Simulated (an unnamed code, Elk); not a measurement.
# Cost against accuracy in the optics of Ag2IBr (model structure)

Aim: to see which settings the spectrum of Ag2IBr (model structure) depends on, and what each costs. The structure is a model built here, which may or may not match a known phase. It was built so: 1 of the 2 Br atoms of the cell replaced by I in the P2_1/m structure of AgBr. The cell is first relaxed with the unnamed code.

Method: DFT, PBE, all-electron APW+lo, Dirac cores, scalar-relativistic bands, independent-particle optical response without local fields, in Elk 11.2.3 (patched build).

## Step 1: Starting point

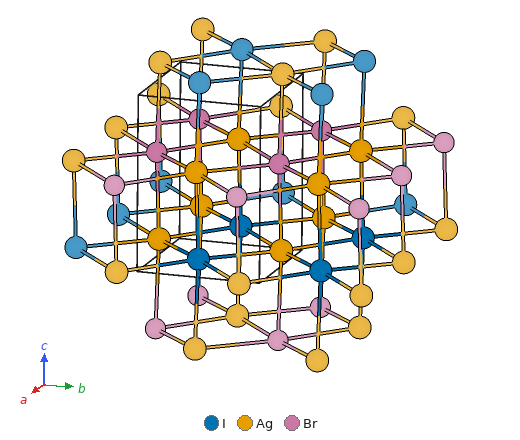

The starting structure, seen slightly off an axis (iodine blue, silver orange, bromine pink). 2×2×1 cells are drawn. Some periodic images of atoms are drawn too.

## Step 2: Relaxation

Spectra hang on bond lengths, so the cell is first brought to its minimum.

This step: DFT, PBE, plane-wave PAW, default files, scalar-relativistic, relaxation (unnamed code).

File input.yaml:

```yaml
crystal:
  lattice:
    - [4.24483432, 0.0, 0.0]
    - [0.0, 4.28875716, 0.0]
    - [-0.12094316, 0.0, 6.03318861]
  atoms:
    - { symbol: I, position: [0.723132, 0.75, 0.255405] }
    - { symbol: Ag, position: [0.208525, 0.25, 0.239883] }
    - { symbol: Ag, position: [0.791475, 0.75, 0.760117] }
    - { symbol: Br, position: [0.276868, 0.25, 0.744595] }
kpoints:
  mp_grid: { grid: [5, 5, 4] }
scf:
  occupations: { method: fermi_dirac, width: 0.05 }
hamiltonian:
  xc: pbe
output:
  forces: true
  stress: true
relax:
  f_tol: 0.02
  max_steps: 50
  cell: {}
```

On the command line:

```
$ dft run input.yaml --threads 4 --pin off --max-ram 8192MiB --backend cpu --events-out ev --progress --plain --runs-dir out
```

Numbers of over 12 decimals in the logs are rounded to 6 here.

The log of the run:

```text
Engine: dft, aarch64-unknown-linux-gnu
Pseudopotentials: kind: paw
Pseudopotential: I, paw, valence charge 17, recommended cutoff 420 eV (normal), I.paw
Pseudopotential: Ag, paw, valence charge 19, recommended cutoff 420 eV (normal), Ag.paw
Pseudopotential: Br, paw, valence charge 7, recommended cutoff 420 eV (normal), Br.paw
Functional definition: PBE
  parameter kappa = 0.804
[...]
cell:  # Å, volume = 108.6467 Å³
    - [4.276456, -9.632413427457175e-18, 0.043381]
    - [-9.732083502162955e-18, 4.278964, 1.5026354075459164e-17]
    - [-0.060187, 2.1412696910548014e-17, 5.936754]
  atoms:
    - { symbol: I, position: [0.748992, 0.750000, 0.250005] }
    - { symbol: Ag, position: [0.249101, 0.25, 0.249998] }
    - { symbol: Ag, position: [0.752161, 0.750000, 0.750001] }
    - { symbol: Br, position: [0.249747, 0.25, 0.749996] }
[key lines of the parts left out:]
SCF converged after 6 iterations
Free energy (F): -25478.167415 eV
Fermi energy:    8.621286 eV
P = ⅓ Tr σ = 0.0012 GPa (0.012 kbar)
```

The job ended after 15 s (4 threads of Arm Neoverse V2, shared host; peak memory 0.47 GiB).

Relaxation path:

| step | energy less that of the first step (eV) | largest force component (eV/Å) | pressure (GPa) | volume (Å³) |
| --- | --- | --- | --- | --- |
| 1 | 0.0000 | 0.0966 | -0.46 | 109.83 |
| 2 | -0.0157 | 0.0713 | -0.02 | 108.78 |
| 3 | -0.0217 | 0.0089 | -0.05 | 108.76 |
| 4 | -0.0223 | 0.0022 | 0.03 | 108.55 |
| 5 | -0.0224 | 0.0011 | 0.00 | 108.65 |
| 6* | -0.0221 | 0.0011 | 0.00 | 108.65 |

Relaxation steps marked * repeat the geometry before them on a plane-wave basis chosen anew for their cell, so energy and pressure can jump there.

The run keeps the 2 symmetry operations that it works with, so distortions that break them were not tested.

| cell as run | before | after | change |
| --- | --- | --- | --- |
| a (Å) | 4.245 | 4.277 | +0.8 % |
| b (Å) | 4.289 | 4.279 | -0.2 % |
| c (Å) | 6.034 | 5.937 | -1.6 % |
| β (°) | 91.15 | 90.00 | -1.3 % |
| volume (Å³/atom) | 27.46 | 27.16 | -1.1 % |

The atoms that moved most (Å, as changes of fractional coordinates times the final cell):

| atom | dx | dy | dz | length |
| --- | --- | --- | --- | --- |
| Ag2 | 0.173 | 0.000 | 0.062 | 0.184 |
| Ag3 | -0.168 | 0.000 | -0.062 | 0.179 |
| Br4 | -0.116 | 0.000 | 0.031 | 0.120 |
| I1 | 0.111 | 0.000 | -0.031 | 0.115 |

The relaxation ends with a largest force component of 0.0011 eV/Å and a pressure of 0.00 GPa.

## Step 3: Ground state

The self-consistent density comes first; it also tells whether there is a gap, which decides the occupations and the need for a Drude term.

This step: DFT, PBE, all-electron APW+lo, Dirac cores, scalar-relativistic bands, ground state (Elk 11.2.3 (patched build)).

File elk.in:

```
tasks
  0
  120

xctype
  20

nempty
  14

lorbcnd
  .true.

rgkmax
  7.0

swidth
  0.0018375

maxscl
  100

epsengy
  1e-05

sppath
  './'

avec
  8.081330535311 0.000000000000 0.081953262564
  0.000000000000 8.086070554698 0.000000000000
  -0.113770931459 0.000000000000 11.218839539244

atoms
  3
  'I.in'
  1
  0.748991579300 0.750000000000 0.250000000000   0.000 0.000 0.000
  'Ag.in'
  2
  0.249101103600 0.250000000000 0.250000000000   0.000 0.000 0.000
  0.752160786000 0.750000000000 0.750000000000   0.000 0.000 0.000
  'Br.in'
  1
  0.249746531100 0.250000000000 0.750000000000   0.000 0.000 0.000

ngridk
  7 7 6
```

On the command line:

```
$ OMP_NUM_THREADS=4 elk
```

The log of the run:

```text
┌─────────────────────────┐
│ Elk code version 11.2.3 │
└─────────────────────────┘

All units are atomic (Hartree, Bohr, etc.)

┌─────────────────────────────────────────────────┐
│ Ground-state run starting from atomic densities │
└─────────────────────────────────────────────────┘

Lattice vectors :
   8.081330535       0.000000000      0.8195326256E-01
   0.000000000       8.086070555       0.000000000
 -0.1137709315       0.000000000       11.21883954

Reciprocal lattice vectors :
[...]
muffin-tins (core leakage)
  species : 1 (I)
[...]
species : 2 (Ag)
[...]
atom 2                    :    45.74344334     ( -0.3322627897E-06)
  species : 3 (Br)
   atom 1                    :    33.43426325     (  0.2272658453E-04)
 total in muffin-tins        :    175.8783589
 total calculated charge     :    181.9994591
 total charge                :    182.0000000
 error                       :   0.5408815590E-03

┌──────────────────────────────┐
│ Self-consistent loop stopped │
└──────────────────────────────┘

Warning : core states of species 1 leak from the muffin-tin :   0.1993839649E-03

Wrote STATE.OUT
[key lines of the parts left out:]
total energy                :     -20360.337586710
```

Numbers from this step:

* total energy: -20360 Ha
* Fermi energy: 3.685 eV
* DOS at the Fermi level: 0.001890 states/eV/cell
* gap on the k-mesh: 0.6120 eV
* direct gap on the mesh: 2.239 eV

There is a gap, 0.61 eV on this mesh (points off the mesh can give less), so no carriers' term is needed.

## Step 4: Independent particles

With the density converged, the vertical transitions are summed over the zone.

This step: DFT, PBE, all-electron APW+lo, Dirac cores, scalar-relativistic bands, independent-particle optical response without local fields (Elk 11.2.3 (patched build)).

Changes to elk.in since step 3:

```diff
@@ -1,4 +1,8 @@
 tasks
-  0
-  120
+  121
+
+optcomp
+  1 1
+  2 2
+  3 3
 
@@ -17,9 +21,7 @@
 swidth
-  0.0018375
+  0.0036749
 
-maxscl
-  100
-
-epsengy
-  1e-05
+wplot
+  400 100 0
+  0.0 0.80849
```

On the command line:

```
$ OMP_NUM_THREADS=4 elk
```

The log of the run:

```text
┌─────────────────────────────────┐
│ Elk code version 11.2.3 started │
└─────────────────────────────────┘

Info(readinput): the functional depends on the density's gradient
 muffin-tin radial points multiplied by    2.00000
 (not where nrmtscf is given)

┌────────────────────┐
│ Current task : 121 │
└────────────────────┘

Info(findsymcrys): atomic basis shift (lattice) :
  0.2510084207      0.2500000000      0.7500000000
See GEOMETRY.OUT for new atomic positions

Info(dielectric):
 dielectric tensor written to EPSILON_ij.OUT
 optical conductivity written to SIGMA_ij.OUT
 for components
  i = 1, j = 1
  i = 2, j = 2
  i = 3, j = 3

┌──────────────────┐
│ Elk code stopped │
└──────────────────┘
```

This step gave:

```
electronic dielectric constant ε∞, mean over x, y and z (by symmetry where fewer were run) : 6.930
main peak of Im epsilon, first axis                                                        : 4.183 eV
```

The Im ε has structure finer than the step of the table below, so its rows give means over 1 eV, whole bins alone (the curve runs from 0 to 21.9 eV). Peaks (eV: height): E ∥ x or y 4.2: 16.1; E ∥ z 3.9: 15.8, 6.3: 5.30, 7.3: 5.95.

Values under the direct gap are tails of Lorentzian lines. The Im ε by photon energy; means over each step:

| photon energy (eV) | E ∥ x or y | E ∥ z |
| --- | --- | --- |
| 1 | 0.0704 | 0.0694 |
| 2 | 0.492 | 0.434 |
| 3 | 3.39 | 3.25 |
| 4 | 12.6 | 12.9 |
| 5 | 5.65 | 6.30 |
| 6 | 4.71 | 4.49 |
| 7 | 4.04 | 4.08 |
| 8 | 4.12 | 4.34 |
| 9 | 3.60 | 3.73 |
| 10 | 3.13 | 3.02 |
| 11 | 2.10 | 2.06 |
| 12 | 1.26 | 1.23 |
| 13 | 0.980 | 0.964 |
| 14 | 0.983 | 0.937 |
| 15 | 1.00 | 1.01 |
| 16 | 0.953 | 0.911 |
| 17 | 0.931 | 0.894 |
| 18 | 0.857 | 0.790 |
| 19 | 0.622 | 0.630 |
| 20 | 0.521 | 0.548 |
| 21 | 0.489 | 0.483 |

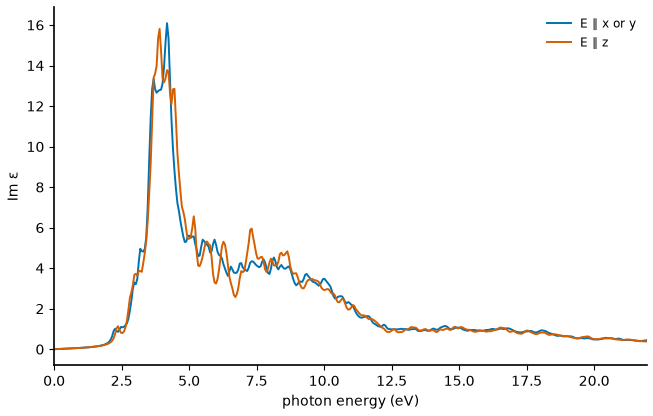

Im ε, plotted against photon energy.

## Step 5: RPA with local fields

The induced potential is part of this response.

This step: DFT, PBE, all-electron APW+lo, Dirac cores, scalar-relativistic bands, RPA, optical limit (Elk 11.2.3 (patched build)).

Changes to elk.in since step 4:

```diff
@@ -1,3 +1,9 @@
 tasks
-  121
+  320
+
+fxctype
+  1
+
+gmaxrf
+  2.2
```

On the command line:

```
$ OMP_NUM_THREADS=4 elk
```

The log of the run:

```text
┌─────────────────────────────────┐
│ Elk code version 11.2.3 started │
└─────────────────────────────────┘

Info(readinput): the functional depends on the density's gradient
 muffin-tin radial points multiplied by    2.00000
 (not where nrmtscf is given)

┌────────────────────┐
│ Current task : 320 │
└────────────────────┘

Info(findsymcrys): atomic basis shift (lattice) :
  0.2510084207      0.2500000000      0.7500000000
See GEOMETRY.OUT for new atomic positions
```

The run was cut off at its time limit.

## Step 6: ALDA kernel

ALDA on top of RPA lets exchange and correlation respond too.

This step: DFT, PBE, all-electron APW+lo, Dirac cores, scalar-relativistic bands, linear-response TDDFT with the ALDA kernel, optical limit (Elk 11.2.3 (patched build)).

Changes to elk.in since step 5:

```diff
@@ -4,3 +4,3 @@
 fxctype
-  1
+  3
```

On the command line:

```
$ OMP_NUM_THREADS=4 elk
```

The log of the run:

```text
┌─────────────────────────────────┐
│ Elk code version 11.2.3 started │
└─────────────────────────────────┘

Info(readinput): the functional depends on the density's gradient
 muffin-tin radial points multiplied by    2.00000
 (not where nrmtscf is given)

Info(elk): several copies of Elk may be running in this path
(this could be intentional, or result from a previous crash,
 or arise from an incorrect MPI compilation)

┌────────────────────┐
│ Current task : 320 │
└────────────────────┘

Info(findsymcrys): atomic basis shift (lattice) :
  0.2510084207      0.2500000000      0.7500000000
See GEOMETRY.OUT for new atomic positions
```

The run was cut off at its time limit.

## Step 7: Loss at finite momentum

At finite momentum transfer the loss function −Im 1/ε shows plasmons and single-particle transitions.

This step: DFT, PBE, all-electron APW+lo, Dirac cores, scalar-relativistic bands, RPA, finite momentum transfer (Elk 11.2.3 (patched build)).

Changes to elk.in since step 6:

```diff
@@ -4,3 +4,3 @@
 fxctype
-  3
+  1
 
@@ -9,6 +9,4 @@
 
-optcomp
-  1 1
-  2 2
-  3 3
+vecql
+  0.285714285714 0.000000000000 0.000000000000
 
@@ -31,3 +29,3 @@
   400 100 0
-  0.0 0.80849
+  0.0 1.10248
```

On the command line:

```
$ OMP_NUM_THREADS=4 elk
```

The log of the run:

```text
┌─────────────────────────────────┐
│ Elk code version 11.2.3 started │
└─────────────────────────────────┘

Info(readinput): the functional depends on the density's gradient
 muffin-tin radial points multiplied by    2.00000
 (not where nrmtscf is given)

┌────────────────────┐
│ Current task : 320 │
└────────────────────┘

Info(findsymcrys): atomic basis shift (lattice) :
  0.2510084207      0.2500000000      0.7500000000
See GEOMETRY.OUT for new atomic positions
```

The run was cut off at its time limit.

## Step 8: Outcome

| Quantity | Value |
| --- | --- |
| electronic dielectric constant ε∞, mean over x, y and z (by symmetry where fewer were run) (independent particles) | 6.93 |
| main peak of Im epsilon, first axis | 4.18 eV |

In words: On the mesh the gap is 0.61 eV and the least direct gap 2.24 eV, so on this mesh the band edges lie at different points. Excitons and phonon-assisted transitions are missing, and so are local fields; PBE gaps are as a rule too small, which pulls the onset down and ε∞ up. Spin-orbit coupling is left out although heavy atoms are present. The sum runs over mesh points, so small or evenly spaced maxima can still be ripples of the mesh. Besides steps told in other documents, this task had 3 steps that ran out of time; those not told in a step above aren't shown.

[Machine, clock and banner lines and Python warnings are left out of the logs.]

[Logs are printed without paths, hosts, clocks, repeated set-up lines and the standing remarks that a program may print on its own settings, such as how far it seeks lower states.]

[Hosts, paths, dates, database ids (printed as entryN), source tags and the programs' standing remarks are cut or masked in the printed files.]
